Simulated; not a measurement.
**Cs2NaYF6: unfolded bands**

Wanted: the spectral function A(k,E) of Cs2NaYF6 along the parent's path. Spin–orbit coupling is left out of the bands unless a step names it.

Main program and level: unnamed code; DFT, LDA, plane-wave PAW, default files, scalar-relativistic, in the first sound run; inputs show where later runs differ.

The database entry behind the starting cell has ideal inner coordinates that were not refined, so it need not match the best structure at ambient conditions.

**1. The structure**

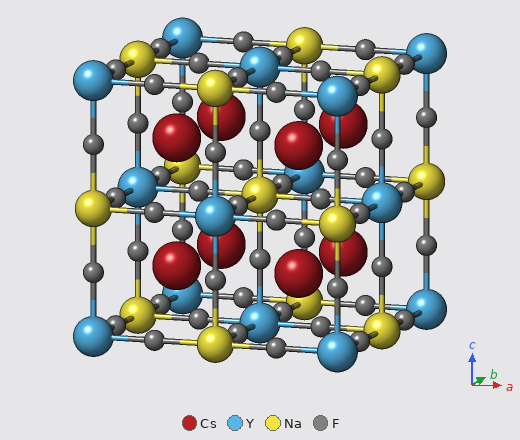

The cell as given, slightly off an axis (caesium red, yttrium blue, sodium yellow, fluorine grey). This picture shows the conventional cell, with its axes. Some periodic images of atoms are drawn too.

**2. Unfolding onto the small cell**

The supercell folds the bands of 2 small cells together. Projecting each state on the small cell's wave vectors undoes that and gives the initial-state part of what angle-resolved photoemission maps, without matrix elements.

input.yaml reads:

```yaml
crystal:
  lattice:
    - [0.0, 4.5375, 4.5375]
    - [4.5375, 0.0, 4.5375]
    - [4.5375, 4.5375, 0.0]
  atoms:
    - { symbol: Cs, position: [0.75, 0.75, 0.75] }
    - { symbol: Cs, position: [0.25, 0.25, 0.25] }
    - { symbol: "Y", position: [0.0, 0.0, 0.0] }
    - { symbol: Na, position: [0.5, 0.5, 0.5] }
    - { symbol: F, position: [0.75, 0.75, 0.25] }
    - { symbol: F, position: [0.25, 0.25, 0.75] }
    - { symbol: F, position: [0.75, 0.25, 0.75] }
    - { symbol: F, position: [0.25, 0.75, 0.75] }
    - { symbol: F, position: [0.25, 0.75, 0.25] }
    - { symbol: F, position: [0.75, 0.25, 0.25] }
kpoints:
  mp_grid: { grid: [6, 6, 6] }
  band_path:
    path:
      - [[0.0, 0.0, 0.0], [0.5, 0.0, 0.5], [0.625, 0.25, 0.625]]
      - [[0.375, 0.375, 0.75], [0.0, 0.0, 0.0], [0.5, 0.5, 0.5], [0.5, 0.25, 0.75], [0.5, 0.0, 0.5]]
    npoints: 8
scf:
  occupations: { method: fermi_dirac, width: 0.02 }
  n_extra_bands: 11
hamiltonian:
  xc: lda
  pseudopotentials: { kind: paw }
output:
  forces: true
  stress: true
  dos:
    projected: true
    de: 0.05
    e_range: [-30, 12]
    nscf_kmesh: { grid: [8, 8, 8] }
  fatbands: true
  eigenstates:
    kpoints:
      - [0.0, 0.0, 0.0]
      - [0.0625, 0.0, 0.0625]
      - [0.125, 0.0, 0.125]
      - [0.1875, 0.0, 0.1875]
      - [0.25, 0.0, 0.25]
      - [0.3125, 0.0, 0.3125]
      # [... 45 more points ...]
      - [-0.375, -0.375, 0.0]
      - [-0.4375, -0.4375, 0.0]
    e_range: [-7.0, 6.0]
    unfold: { supercell_matrix: [[0, 1, 1], [1, 0, 1], [1, 1, 0]] }
```

Started as:

```
> dft run input.yaml --threads 4 --pin off --max-ram 8192MiB --backend cpu --events-out ev --progress --plain --runs-dir out
```

Numbers of over 12 decimals in the logs are rounded to 6 here.

Log:

```text
scf.n_extra_bands = 11 over 40 filled bands (N_el = 80.0): the run solves 51 bands
Engine: dft, x86_64-unknown-linux-gnu
Pseudopotentials: kind: paw
Pseudopotential: Cs, paw, valence charge 9, recommended cutoff 420 eV (normal), Cs.paw
Pseudopotential: Y, paw, valence charge 11, recommended cutoff 420 eV (normal), Y.paw
Pseudopotential: Na, paw, valence charge 9, recommended cutoff 420 eV (normal), Na.paw
Pseudopotential: F, paw, valence charge 7, recommended cutoff 420 eV (normal), F.paw
Functional definition: SPW92
  exchange = slater_x
  correlation = pw_c
Crystal: 10 atoms, lattice volume = 186.844 Å³
Basis set: ecut = 420 eV, 3695 PW (Γ)
Bands: 51, of which v1, the nominal top of the filled ones, is band 40 counted from 1 (39 counted from 0)
Symmetry: 48 space group operations
Space group: Fm-3m (ITA 225), of the structure as read, at distance tolerance 5.7e-5 Å
k-points: 16 of 216
Non-local potential: Cs, projectors of the file, l = 0: 3, l = 1: 2, l = 2: 2, l = 3: 2
Non-local potential: Y, projectors of the file, l = 0: 3, l = 1: 2, l = 2: 2, l = 3: 1
Non-local potential: Na, projectors of the file, l = 0: 3, l = 1: 2, l = 2: 1
Non-local potential: F, projectors of the file, l = 0: 2, l = 1: 2, l = 2: 1
PAW form: soft (Blöchl's): semilocal exchange-correlation on the pseudo side does not see the compensation charge
PAW frozen core: Cs, regenerated for the run's functional, and the local potential with it (the file was generated under x = pbe(κ = 0.804, μ = 0.219515), c = pbe(β = 0.066725))
PAW frozen core: Y, regenerated for the run's functional, and the local potential with it (the file was generated under x = pbe(κ = 0.804, μ = 0.219515), c = pbe(β = 0.066725))
PAW frozen core: Na, regenerated for the run's functional, and the local potential with it (the file was generated under x = pbe(κ = 0.804, μ = 0.219515), c = pbe(β = 0.066725))
PAW frozen core: F, regenerated for the run's functional, and the local potential with it (the file was generated under x = pbe(κ = 0.804, μ = 0.219515), c = pbe(β = 0.066725))
PAW one-centre angular grid: Cs, 194 points (default); XC on 64 Gauss nodes
PAW one-centre angular grid: Y, 590 points (default); XC on 64 Gauss nodes
PAW one-centre angular grid: Na, 110 points (default); XC on 64 Gauss nodes
PAW one-centre angular grid: F, 110 points (default); XC on 64 Gauss nodes
Initial density: superposition of atomic densities (neutral atoms: chi_scale 0, normalization atom), corrected by the library's trained network
Initial wavefunctions: pseudopotential atomic-orbital guess
Functional: x = slater, c = lda
SCF iter   1: F=—  HF=-21001.061084 eV  |F-HF|=—  |Δ(HF+E_count)|=         —  Δρ=1.67e-2  dr2=3.95e-1  ethr=1.77e-3  ⟨swp⟩=7.2  Hψ=3613  notcnv=0
preconditioner: auto → Resta (q_TF=auto, 2.369 Å⁻¹)  ε∞=3.1  [insulator: Δε(μ)=6.373 eV  Ē_g=16.459 eV  σ=0.020 eV  W_gap=1.00  n_scr=50 (ndim 8)  ℏωp=23.7 eV  f_vac=0.036  D(μ)=0.00/eV (n_scr^D=0)  ε∞_Penn≈3.1]
SCF iter   2: F=—  HF=-21000.962469 eV  |F-HF|=—  |Δ(HF+E_count)|=   9.86e-2  Δρ=6.17e-3  dr2=2.77e-2  ethr=4.93e-4  ⟨swp⟩=2.2  Hψ=1593  notcnv=0  defer=54
SCF iter   3: F=—  HF=-21000.954826 eV  |F-HF|=—  |Δ(HF+E_count)|=   7.64e-3  Δρ=1.81e-3  dr2=3.71e-3  ethr=3.46e-5  ⟨swp⟩=2.0  Hψ=1371  notcnv=0  defer=54
SCF iter   4: F=—  HF=-21000.953949 eV  |F-HF|=—  |Δ(HF+E_count)|=   8.77e-4  Δρ=3.51e-4  dr2=1.45e-4  ethr=4.63e-6  ⟨swp⟩=1.5  Hψ=928  notcnv=0  defer=54
SCF iter   5: F=—  HF=-21000.953932 eV  |F-HF|=—  |Δ(HF+E_count)|=   1.72e-5  Δρ=6.69e-5  dr2=5.56e-6  ethr=1.82e-7  ⟨swp⟩=2.0  Hψ=957  notcnv=0  defer=54
SCF iter   6: F=—  HF=-21000.954059 eV  |F-HF|=—  |Δ(HF+E_count)|=   1.27e-4  Δρ=7.99e-6  dr2=6.88e-8  ethr=1.25e-10  ⟨swp⟩=9.8  Hψ=4007  notcnv=0
SCF iter   7: F=-21000.954059 eV  HF=-21000.954059 eV  |F-HF|=2.47e-9  |Δ(HF+E_count)|=   7.21e-8  Δρ=1.16e-6  dr2=2.63e-9  ethr=8.60e-11  ⟨swp⟩=2.0  Hψ=2491  notcnv=0
SCF 1 converged in 7 iterations: F = -21000.954059 eV  dr2 = 2.63e-9
  greatest PAW one-centre occupation: 0.999 electrons in one spin orbital (limit 2), on the Na atom at site 3 (counted from 0), in its partial waves of l = 0
NSCF: frozen V_eff on 50 k-points
NSCF: frozen V_eff on 29 k-points
[...]
SCF converged after 7 iterations
Free energy (F): -21000.954059 eV
Harris-Foulkes:  -21000.954059 eV  (|F-HF|=2.47e-9)
Internal energy: -21000.954059 eV  (E = F + TS)
E sigma→0 (E₀):  -21000.954059 eV
Fermi energy:    5.236068 eV
--- Per-component energies (eV) ---
  E_band       = -605.069684
  E_kinetic    = 1937.699802
  E_local      = -6257.998671  (includes V_loc(G=0)·N_el)
  E_nonlocal   = 688.386635
  E_hartree    = 2339.929168
  E_xc         = -1025.572584
  E_vxc        = -1109.994546  (∫ρ·V_xc dr)
  E_paw        = -13897.990928  (= ΣΔE_a)
  E_vpaw       = -543.033861  (= ΣTr[D̂ρ^β])
  E_aug_tail   = 0.012069  (compensation charges beyond the density's cutoff)
  E_ewald      = -4787.110649
  E_core_change = 1.691099  (= ΣΔE_core)
  E_smearing   = -0.000000  (= −TS)
  E_closure    = -0.000000  (closes the sum)
  Σ components = -21000.954059   (vs F -21000.954059, Δ=0.00e0)
--- Forces (eV/Å), atoms counted from 1 ---
  atom   1  Cs     0.00000000    -0.00000000     0.00000000
  atom   2  Cs     0.00000000     0.00000000     0.00000000
  atom   3  Y     -0.00000000     0.00000000    -0.00000000
  atom   4  Na     0.00000000     0.00000000     0.00000000
  atom   5  F     -0.00000000    -0.00000000     1.29201013
  atom   6  F      0.00000000     0.00000000    -1.29201013
  atom   7  F     -0.00000000     1.29201013    -0.00000000
  atom   8  F      1.29201013     0.00000000    -0.00000000
  atom   9  F      0.00000000    -1.29201013    -0.00000000
  atom  10  F     -1.29201013    -0.00000000    -0.00000000
  max |Σ_I F_I| component: 1.33e-15 eV/Å
--- Stress (GPa, compression-positive) ---
       -6.696557       0.000000       0.000000
        0.000000      -6.696557       0.000000
       -0.000000       0.000000      -6.696557
  P = ⅓ Tr σ = -6.6966 GPa (-66.966 kbar)
--- Band table (eV; the first three rows and the last of 16) ---
  k-point 0: bands = [... 36 lower, 1.8337, 1.8698, 1.8698, 1.8698, 8.5261, 9.2458, 9.2458, 9.2458, ... 7 higher]
  k-point 1: bands = [... 36 lower, 1.8045, 1.8363, 1.8363, 1.8439, 8.8471, 9.2611, 9.2625, 9.2625, ... 7 higher]
  k-point 2: bands = [... 36 lower, 1.7444, 1.7734, 1.7741, 1.7741, 9.2957, 9.2957, 9.3076, 9.6515, ... 7 higher]
  k-point 15: bands = [... 36 lower, 1.6067, 1.6181, 1.6972, 1.8305, 9.3586, 9.3905, 9.4098, 10.6073, ... 7 higher]
```

It took 12 s on 4 threads of Intel Xeon Platinum 8488C (Sapphire Rapids), shared host; peak memory 0.7 GiB.

This step gave:

- free energy: -21000.9541 eV
- Fermi energy: 5.236 eV
- symmetry operations: 48
- pressure: -6.697 GPa
- gap on the k-mesh: 6.656 eV
- zero of energy: valence-band maximum
- share of occupied states in no projected shell: 0.0041 of the occupied states in the window
- gap on the path: 6.656 eV
- least direct gap on the path: 6.656 eV
- valence top on path: 0 eV

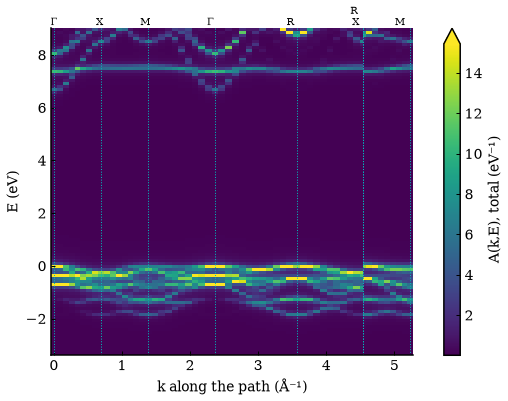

A(k,E), total over k along the path and E. Zero: valence-band maximum.

Electronic bands along the path, in eV, zero at the valence-band maximum; v1 is the highest filled band, c1 the lowest empty one:

```tsv
point	v4	v3	v2	v1
Γ	-0.04	0.00	0.00	0.00
X	-0.29	-0.17	-0.17	-0.01
U	-0.26	-0.22	-0.22	-0.03
jump to K	-0.26	-0.22	-0.22	-0.03
Γ	-0.04	0.00	0.00	0.00
L	-0.15	-0.15	-0.13	-0.13
W	-0.32	-0.28	-0.09	-0.09
X	-0.29	-0.17	-0.17	-0.01
```

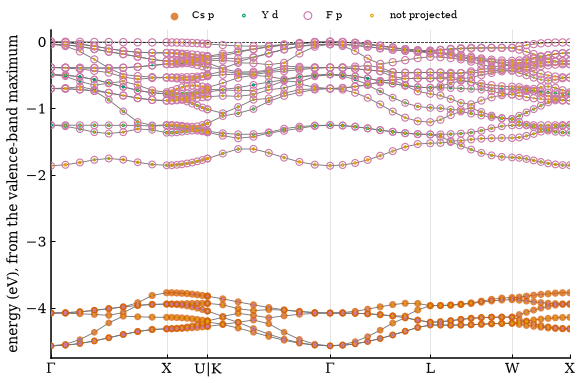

Electronic bands along the path; dots are coloured as in the legend, and their area grows with the weight.

Peaks of A(k,E) at the labelled points: for each region the eleven nearest the zero at most, each over 6 % of that point's highest, and the highest may be left out; weight and spread sum the levels within three half widths or 0.3 eV, so near peaks share levels. Peaks of the spectral function:

```tsv
point	weight on	E (eV)	A (1/eV)	weight near the peak	rms spread of levels (eV)
Γ	total	-0.69	18.78	2.974	0.02
Γ	total	-0.39	19.69	3.024	0.01
Γ	total	-0.03	19.5	2.995	0.001
Γ	total	6.67	6.093	0.982	0
Γ	total	7.37	11.3	1.827	0
Γ	total	8.07	12.51	1.955	0
X	total	-1.85	1.987	0.295	0
X	total	-1.25	5.007	0.735	0.014
X	total	-0.87	13.62	3.012	0.057
X	total	-0.77	9.056	4.273	0.147
X	total	-0.53	9.7	5.866	0.177
X	total	-0.31	19.35	4.968	0.105
X	total	7.55	6.821	1.414	0.033
X	total	8.51	6.692	1.064	0.002
M	total	-1.85	4.656	0.705	0
M	total	-1.35	7.732	2.265	0.056
M	total	-1.25	9.328	2.265	0.056
M	total	-0.77	12.57	2.727	0.109
M	total	-0.53	5.671	3.134	0.169
M	total	-0.17	12.68	3.293	0.101
M	total	-0.01	7.621	3	0.084
M	total	7.55	8.003	1.586	0.031
M	total	8.51	5.979	0.936	0.001
R	total	-1.85	6.214	0.986	0
R	total	-1.25	12.6	1.955	0
R	total	-0.49	19.2	3.028	0.027
R	total	0.01	19.03	3.005	0.002
R	total	7.37	7.223	1.173	0
R	total	8.79	18.13	2.956	0
```

Edge weights, by row:

```tsv
state (among the solved points)	E (eV)	k1	k2	k3	weight
valence top	0	0.5	0.5	0.5	1
conduction bottom	6.656	0	0	0	0.982
conduction bottom	6.656	0.5	0.5	0.5	0.018
```

The DOS has structure finer than the step of the table below, so its rows give means over 2 eV, whole bins alone (the curve runs from -21.3 to 10.0 eV). Peaks (eV: height): total -19.8: 60, -17.2: 39.8, -0.2: 38.1, 7.4: 39.7; F 2p -1.7: 7.32, -1.4: 21.3, -0.5: 35.2, -0.2: 36.6; Cs 5p -4.2: 22.6, -4.0: 22.8; Y 4d 7.4: 32.5; Cs 6p -0.7: 1.30, -0.2: 1.08, 7.4: 0.229.

* holds the states left over by the projection beside any projected weight of its own, shared among the starred shells. The DOS by E, zero at the valence-band maximum; means over each step; 7 of 14 lines; values in states/eV/cell:

```tsv
E (eV)	total	F 2p	Cs 5p	Y 4d	Cs 6p	Y 5p*	Cs 6s
-20	3.00	0.0319	0.00253	3.5e-4	0	0	0.0409
-18	11.0	0.0332	0.00249	0.163	0	0	0.0723
-16	0.00267	0	0	0	0	0	1.8e-6
-14	0	0	0	0	0	0	0
-12	0	0	0	0	0	0	0
-10	0	0	0	0	0	0	0
-8	0	0	0	0	0	0	0
-6	0	0	0	0	0	0	0
-4	6.00	0.361	5.47	0.0772	0	0.00371	0.0288
-2	3.99	3.50	0	0.265	0.0334	0.0168	0.0269
0	14.0	13.2	0	0.206	0.399	0.105	0.0512
2	0	0	0	0	0	0	0
4	0	0	0	0	0	0	0
6	0.0229	4.1e-4	0	2.6e-4	1.7e-4	1.6e-4	0.0143
8	5.37	0.406	0	2.78	0.0475	0.495	0.572
```

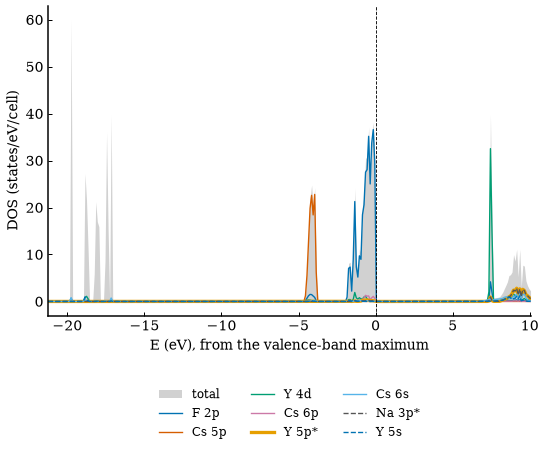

DOS against E.

Sums over each group's atoms; a table of it gives point samples, which can step over narrow peaks. DOS of the group against E, zero at the valence-band maximum; 7 of 11 lines; values in states/eV:

```tsv
E (eV)	F5: F 2p	Cs1: Cs 5p	Y3: Y 4d	Cs1: Cs 6p	Cs1: Cs 6s	Y3: Y 5s	Na4: Na 3s
-20	0.00478	0	5.3e-5	0	0.00614	3.4e-5	0.00313
-15	0	0	0	0	0	0	0
-10	0	0	0	0	0	0	0
-5	0	0	0	0	0	0	0
0	14.4	0	0.0175	0.324	0.00757	4.9e-5	2.1e-4
5	0	0	0	0	0	0	0
```

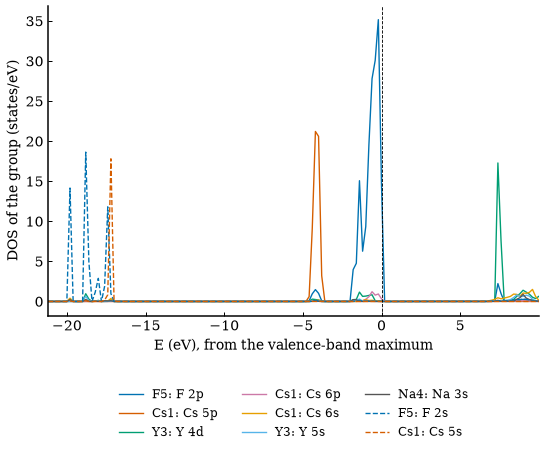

DOS of the group against E.

This run's widths, added to any smearing of the DOS itself: Gaussian 0.35 eV, Lorentzian 0.2 eV plus 0.03 an eV of depth. Table of intensity by binding energy, zero at the valence-band maximum; values in % of the maximum within 13 eV:

```tsv
binding energy (eV)	21.2 eV	150 eV	1486.7 eV	5414.7 eV
0.0	57.9	58.5	14.6	2.26
2.5	3.88	2.23	2.58	2.07
5.0	8.16	1.25	8.52	8.38
7.5	0.516	0.263	0.734	0.612
10.0	0.190	0.266	0.621	0.444
12.5	-	0.451	1.06	0.720
15.0	-	1.40	3.52	2.52
17.5	-	31.7	84.0	58.5
20.0	-	13.8	50.5	28.3
```

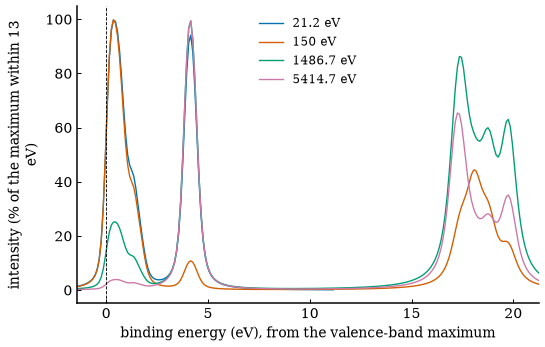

Intensity against binding energy.

Maxima picked by a test of local sharpness, so broad peaks and shoulders can be missing; peaks within 0.45 eV of a curve's cut are left out. Valence peaks, by row:

```tsv
photon energy (eV)	binding energy (eV)	height (% of the maximum within 13 eV)	main shell	its share (%)
21.2	4.128	94.59	Cs 5p	95.23
21.2	0.378	100	F 2p	97.44
150	18.08	44.52	Na 2p	72.48
150	4.128	10.82	Cs 5p	65.04
150	0.378	100	F 2p	99.56
1487	19.73	63.26	Y 4p	51.84
1487	18.73	60.02	F 2s	70.85
1487	17.38	86.72	Y 4p	36.06
1487	4.128	100	Cs 5p	98.05
1487	0.428	25.26	F 2p	92.21
5415	19.73	35.21	Y 4p	61.52
5415	18.73	28.19	F 2s	65.23
5415	17.28	65.75	Cs 5s	53.39
5415	4.128	100	Cs 5p	99.39
```

The intensity has structure finer than the step of the table below, so its rows give means over 1 eV, whole bins alone (the curve runs from -21.3 to 1.45 eV). Peaks (eV: height): Y L-beta2 -18.7: 27.0, -1.1: 99.9; F K -0.4: 99.4.

Shapes are the site's partial DOS without matrix elements, which overweights lines from ligand s bands. Table of intensity by emission energy less the core level's binding energy, zero at the valence-band maximum; means over each step; values in % of the unpolarised maximum:

```tsv
emission energy less the core level's binding energy (eV)	Y L-beta2	F K
-20	12.1	0.155
-19	24.2	0.119
-18	21.7	0.144
-17	12.3	0.0998
-16	6.05	0.0395
-15	3.32	0.0325
-14	2.25	0.0339
-13	1.79	0.0380
-12	1.61	0.0442
-11	1.60	0.0528
-10	1.74	0.0649
-9	2.06	0.0822
-8	2.67	0.109
-7	3.89	0.153
-6	6.87	0.245
-5	15.6	0.914
-4	23.8	2.51
-3	26.1	1.44
-2	59.4	12.6
-1	94.0	60.3
0	50.9	58.7
```

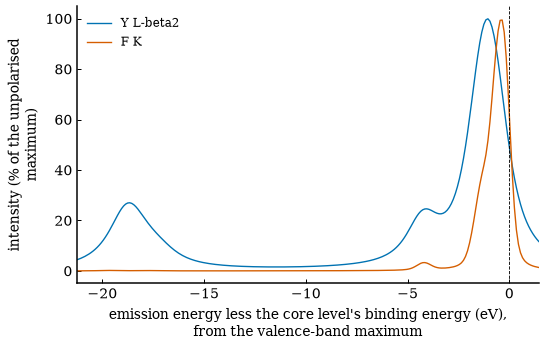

Intensity, plotted against emission energy less the core level's binding energy.

The broadened DOS, unweighted empty DOS has structure finer than the step of the table below, so its rows give means over 0.5 eV, whole bins alone (the curve runs from -0.953 to 9.45 eV). Peaks (eV: height): 7.45: 11.3, 9.15: 8.20.

Broadened DOS, unweighted empty DOS against E, zero at the valence-band maximum; means over each step:

```tsv
E (eV)	broadened DOS, unweighted empty DOS (states/eV/cell)
6.0	2.6e-4
6.5	0.0403
7.0	2.17
7.5	9.31
8.0	2.59
8.5	4.10
9.0	7.63
```

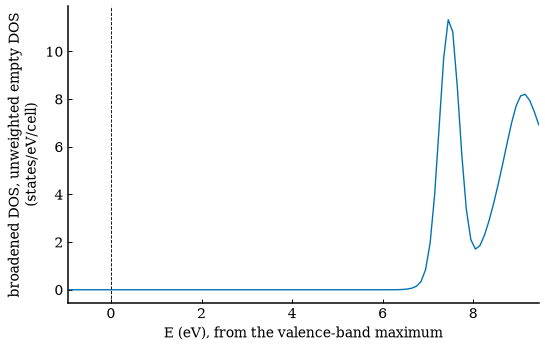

Broadened DOS, unweighted empty DOS against E.

The spectra weight each projected shell by its atomic cross section (Dirac–Hartree–Slater) and angular factor, for unpolarised light with the analyser at 54.7° from the beam. Broadening, on top of any smearing of the DOS itself: a Gaussian of 0.35 eV and a Lorentzian of 0.2 eV plus 0.03 times the binding energy (full widths), Fermi edge at 20 K. Curves are cut 10 eV under the photon energy, above any shell that the free atom's threshold puts out of reach, or at the lower edge of the window: 11.2 eV at 21.2 eV, 21.3 eV at 150 eV, 21.3 eV at 1486.7 eV and 21.3 eV at 5414.7 eV. A star in tables and legends marks shells that hold the states left over by the projection (0.4 % of the filled ones), a stand-in for orbitals that the files don't project on. Dipole terms alone, which is rough above 3 keV; no background, satellites or final-state effects.

How the area divides among the shells (%):

```tsv
shell	21.2 eV	150 eV	1486.7 eV	5414.7 eV
Cs 5s	0.0	1.4	9.0	18.6
Cs 5p	37.6	2.6	23.6	35.9
Y 4p	0.0	3.0	22.8	22.5
Y 4d	3.9	0.6	1.1	0.3
Na 2p	0.0	20.4	4.9	1.1
F 2s	0.0	18.9	30.1	19.5
F 2p	58.4	53.1	8.1	1.5
```

Cross sections used, in Mb an electron:

```tsv
shell	21.2 eV	150 eV	1486.7 eV	5414.7 eV
Cs 5s	-	0.039	0.0013	1.1e-4
Cs 5p	4.1	0.024	0.0011	7.5e-5
Y 4p	-	0.051	0.0021	8.9e-5
Y 4d	4.2	0.040	4.0e-4	4.7e-6
Na 2p	-	0.35	4.4e-4	4.1e-6
F 2s	-	0.17	0.0014	4.0e-5
F 2p	2.0	0.16	1.3e-4	1.0e-6
```

States with weight above 0.08 nearest the zero at Γ of the zone, within the window kept, -1.9 to 9.0 eV (levels that the program groups as degenerate share a row):

```tsv
E (eV)	weight, total
-0.70	2.95
-0.39	3.00
-0.04	2.99
6.66	0.98
7.38	1.83
8.06	1.96
```

States with weight above 0.08 nearest the zero at X of the zone, within the window kept, -1.9 to 9.0 eV (levels that the program groups as degenerate share a row):

```tsv
E (eV)	weight, total
-1.86	0.29
-1.25	0.70
-0.88	1.96
-0.78	0.30
-0.76	0.75
-0.54	1.00
-0.54	0.26
-0.34	1.71
-0.29	1.85
-0.17	0.15
```

States with weight above 0.08 nearest the zero at M of the zone, within the window kept, -1.9 to 9.0 eV (levels that the program groups as degenerate share a row):

```tsv
E (eV)	weight, total
-1.37	0.99
-1.26	0.98
-1.25	0.30
-0.78	1.70
-0.76	0.25
-0.54	0.74
-0.34	0.29
-0.29	0.15
-0.17	1.85
-0.01	1.00
```

States with weight above 0.08 nearest the zero at R of the zone, within the window kept, -1.9 to 9.0 eV (levels that the program groups as degenerate share a row):

```tsv
E (eV)	weight, total
-1.86	0.99
-1.25	1.96
-0.49	2.97
0.00	3.00
7.38	1.17
8.78	2.96
```

At this level the gap is 6.66 eV on the path.

(Continued in part 2 of 2.)

[Logs are printed without paths, hosts, clocks, repeated set-up lines and the standing remarks that a program may print on its own settings, such as how far it seeks lower states.]

[Hosts, paths, dates, database ids (printed as entryN), source tags and the programs' standing remarks are cut or masked in the printed files.]

[Maps of the electrostatic potential energy from the program leave out the sawtooth potential of an applied field or a dipole correction, so their vacuum need not be flat; work functions include it.]
